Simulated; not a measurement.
# CH5Al2F: trial inputs and their diagnosis

3 inputs were typed for CH5Al2F. Each is run as it stands; the log then has to tell whether the result can be used.

Program: an electronic-structure code, Gaussian basis. Level of theory: the settings change from run to run. These are calculated values, not measurements.

## Step 1: The relaxed structure

An earlier PBE0-D4 in a triple-zeta def2 set relaxation fixed the geometry.

9 atoms, charge 0, spin multiplicity 1.

Atoms are counted from 1 here; the program's logs count them from 0.

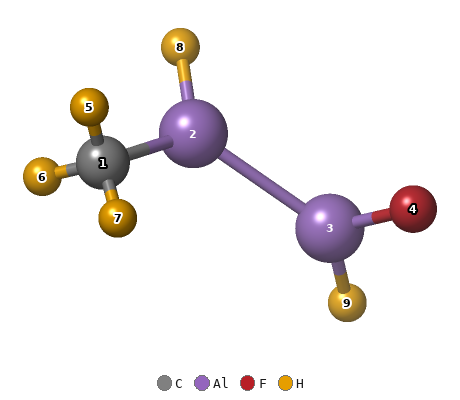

The geometry (carbon grey, aluminium purple, fluorine red, hydrogen amber); atoms are numbered from 1 in the order of the file.

## Step 2: Try 1

The input, in.yaml:

```yaml
crystal:
  periodic: [false, false, false]
  atoms:
    - {symbol: C, position_ang: [-0.301868, 0.945786, -1.465396]}
    - {symbol: Al, position_ang: [-0.305627, -0.652344, -0.334396]}
    - {symbol: Al, position_ang: [0.568583, -0.683874, 2.112642]}
    - {symbol: F, position_ang: [2.198410, -0.955373, 2.295497]}
    - {symbol: H, position_ang: [0.162689, 0.727477, -2.432799]}
    - {symbol: H, position_ang: [-1.334918, 1.243040, -1.681825]}
    - {symbol: H, position_ang: [0.207827, 1.806207, -1.028186]}
    - {symbol: H, position_ang: [-0.898510, -1.992019, -0.971641]}
    - {symbol: H, position_ang: [-0.208284, -0.485199, 3.489004]}
basis:
  gaussian: {orbitals: x2c-TZVPPall, final_grid: {core_spheres: 1, valence_spheres: 1, degree: 1}}
total_charge: 1
magnetization: {spin_polarized: true, initial_magnetization: 1}
hamiltonian: {xc: {name: wB97M-V}}
```

Run with:

```sh
> dft run in.yaml --threads 2 --pin off --events-out ev --progress --plain --max-ram 4352MiB
```

Log:

```text
Functional definition: wB97M-V
  name "wB97M-V"
  cite "Mardirossian & Head-Gordon, J. Chem. Phys. 144, 214110 (2016) doi:10.1063/1.4952647"
  cite "Becke, J. Chem. Phys. 107, 8554 (1997) doi:10.1063/1.475007"
  cite "Vydrov & Van Voorhis, J. Chem. Phys. 133, 244103 (2010) doi:10.1063/1.3521275"
  # Of w^i u^j: cxij and so on, Table III.
  parameter omega = 0.3/bohr
  parameter cx = 0.15
  parameter cx01 = 1.007
  parameter cx10 = 0.259
  parameter css00 = 0.443
  parameter css04 = -1.437
  parameter css10 = -4.535
  parameter css20 = -3.390
  parameter css43 = 4.278
  parameter cos00 = 1.000
  parameter cos10 = 1.358
  parameter cos20 = 2.924
  parameter cos21 = -8.812
  parameter cos60 = -1.390
  parameter cos61 = 9.142
  parameter b = 6.0
  parameter c = 0.01
  gx(w, u) = 1 - cx + cx01*u + cx10*w
  gss(w, u) = css00 + css04*u^4 + css10*w + css20*w^2 + css43*w^4*u^3
  gos(w, u) = cos00 + cos10*w + (cos20 + cos21*u)*w^2 + (cos60 + cos61*u)*w^6
  exchange = spin_sum(e_x_unif_sr(omega)*gx(b97_w, b97_u_x)) + cx*exact_x_sr(omega) + exact_x_lr(omega)
  correlation = spin_sum(e_c_pw_mod_same_spin*gss(b97_w, b97_u_same))
      + integral(e_c_pw_mod_opposite_spin*gos(b97_w_opposite, b97_u_opposite)) + vv10(b, c)
1165 factors; their error is unknown
297 factors; integrals over basis functions are off by at most 1.3e-5 eV
mean field evaluation 1: about -17033.8277 eV, gradient 6.2e1 eV
mean field evaluation 2: about -17015.8143 eV, gradient 9.6e1 eV
mean field evaluation 4: about -17047.6959 eV, gradient 4.7e0 eV
mean field evaluation 8: about -17045.0566 eV, gradient 4.0e1 eV
mean field evaluation 16: about -17050.5541 eV, gradient 1.1e-1 eV
mean field -17050.55471406 eV, -626.5963284608 hartree, gradient 5.4e-5 eV, S^2 0.763334; 0 other end points of the search recorded, 0 dependent functions left out
reference -17050.55503637 eV, -626.5963403053 hartree; 23, 22 occupied and 193, 194 virtual orbitals, 1165 factors
Total energy: -17050.55503637 eV, -626.5963403053 hartree
Relativity: scalar
```

Run time: 29 s. Hardware: 2 threads of Arm Neoverse V1, shared host; peak memory 0.7 GiB.

**Diagnosis.** The run converged, but a converged run isn't a right one. The integration grid is far too coarse. It also asks for charge 1 and multiplicity 2, another species or state than the molecule above. Its energy carries the error of the grid. Fix: drop final_grid and take the default grid, and set charge and spin to those of the species named.

## Step 3: Try 2

The input, in.yaml:

```yaml
crystal:
  periodic: [false, false, false]
  atoms:
    - {symbol: C, position_ang: [-0.301868, 0.945786, -1.465396]}
    - {symbol: Al, position_ang: [-0.305627, -0.652344, -0.334396]}
    - {symbol: Al, position_ang: [0.568583, -0.683874, 2.112642]}
    - {symbol: F, position_ang: [2.198410, -0.955373, 2.295497]}
    - {symbol: H, position_ang: [0.162689, 0.727477, -2.432799]}
    - {symbol: H, position_ang: [-1.334918, 1.243040, -1.681825]}
    - {symbol: H, position_ang: [0.207827, 1.806207, -1.028186]}
    - {symbol: H, position_ang: [-0.898510, -1.992019, -0.971641]}
    - {symbol: H, position_ang: [-0.208284, -0.485199, 3.489004]}
basis:
  gaussian: {orbitals: 6-31G}
magnetization: {spin_polarized: true, initial_magnetization: 2}
hamiltonian: {xc: {name: r2SCAN50}}
accuracy: high
multiplicity: 3
output: {forces: true}
```

Launched as before.

Log:

```text
Error: YAML parse error: error: line 18 column 1: unknown field `multiplicity`, expected one of crystal, accuracy, basis, kpoints, hamiltonian, magnetization, projection, total_charge, correlation, batch, efield, external_charges, scf, relax, neb, saddle, md, ramp, phonons, dielectric, real_time, elastic, magnetic_configurations, gw, evaluate, workflow, output, checkpoint, execution
  --> <input>:18:1
   |
16 | hamiltonian: {xc: {name: r2SCAN50}}
17 | accuracy: high
18 | multiplicity: 3
   | ^ unknown field `multiplicity`, expected one of crystal, accuracy, basis, kpoints, hamiltonian, magnetization, projection, total_charge, correlation, batch, efield, external_charges, scf, relax, neb, saddle, md, ramp, phonons, dielectric, real_time, elastic, magnetic_configurations, gw, evaluate, workflow, output, checkpoint, execution
19 | output: {forces: true}
   |
```

Run time: 0.05 s. Hardware: 2 threads of Arm Neoverse V1, shared host.

What is wrong: The program refused the input. The input holds a key that doesn't belong there. It also asks for charge 0 and multiplicity 3, another species or state than the molecule above. To mend it, remove the key, or spell it as the input reference has it, and set charge and spin to those of the species named.

## Step 4: Try 3

The input, in.yaml:

```yaml
crystal:
  periodic: [false, false, false]
  atoms:
    - {symbol: C, position_ang: [-0.301868, 0.945786, -1.465396]}
    - {symbol: Al, position_ang: [-0.305627, -0.652344, -0.334396]}
    - {symbol: Al, position_ang: [0.568583, -0.683874, 2.112642]}
    - {symbol: F, position_ang: [2.198410, -0.955373, 2.295497]}
    - {symbol: H, position_ang: [0.162689, 0.727477, -2.432799]}
    - {symbol: H, position_ang: [-1.334918, 1.243040, -1.681825]}
    - {symbol: H, position_ang: [0.207827, 1.806207, -1.028186]}
    - {symbol: H, position_ang: [-0.898510, -1.992019, -0.971641]}
    - {symbol: H, position_ang: [-0.208284, -0.485199, 3.489004]}
basis:
  gaussian: {orbitals: def2-TZVP, fitting: {mean_field: def2-universal-jkfit}, nuclear_model: gaussian}
hamiltonian: {xc: {name: CCSD(T)}}
accuracy: high
scf: {lower_state_search: full}
```

Same command.

Log:

```text
Error: YAML parse error: error: line 15 column 19: hamiltonian.xc: no functional is named "CCSD(T)"; the names, which are not case-sensitive, are SVWN5, SPW92, PBE, PBE0, PBEsol, revPBE, revPBE0, RPBE, rPW86-PBE, HSE06, wPBEh, LC-wPBE, HISS, HF, BLYP, B3LYP, B3LYP5, BHLYP, CAM-B3LYP, r2SCAN, r2SCANh, r2SCAN0, r2SCAN50, B97, wB97, wB97X, wB97X-V, B97M-V, wB97M-V, B2PLYP, B2GP-PLYP, PBE0-DH, PBE-QIDH
  --> <input>:15:19
   |
13 | basis:
14 |   gaussian: {orbitals: def2-TZVP, fitting: {mean_field: def2-universal-jkfit}, nucl…
15 | hamiltonian: {xc: {name: CCSD(T)}}
   |                   ^ hamiltonian.xc: no functional is named "CCSD(T)"; the names, which are not case-sensitive, are SVWN5, SPW92, PBE, PBE0, PBEsol, revPBE, revPBE0, RPBE, rPW86-PBE, HSE06, wPBEh, LC-wPBE, HISS, HF, BLYP, B3LYP, B3LYP5, BHLYP, CAM-B3LYP, r2SCAN, r2SCANh, r2SCAN0, r2SCAN50, B97, wB97, wB97X, wB97X-V, B97M-V, wB97M-V, B2PLYP, B2GP-PLYP, PBE0-DH, PBE-QIDH
16 | accuracy: high
17 | scf: {lower_state_search: full}
   |
```

It took 0.05 s on 2 threads of Arm Neoverse V1, shared host.

**Diagnosis.** Refused before any calculation. The method's name isn't one that the program takes here. To mend it, set xc to hf, put the coupled-cluster method under correlation, and drop any dispersion key.

## Step 5: How the tries ended

| try | level | ended | cause | time |
| --- | --- | --- | --- | --- |
| 1 | wB97M-V/x2c-TZVPPall | converged | the integration grid is far too coarse | 29 s |
| 2 | r2SCAN50/6-31G | refused | the input holds a key that doesn't belong there | 0.05 s |
| 3 | CCSD(T)/def2-TZVP | refused | the method's name isn't one that the program takes here | 0.05 s |

In words: 1 converged, 2 refused. A refusal costs next to no computing time. The dangerous case is the input that converges on a wrong geometry, charge, spin, basis or grid: often only a look at the input shows it.
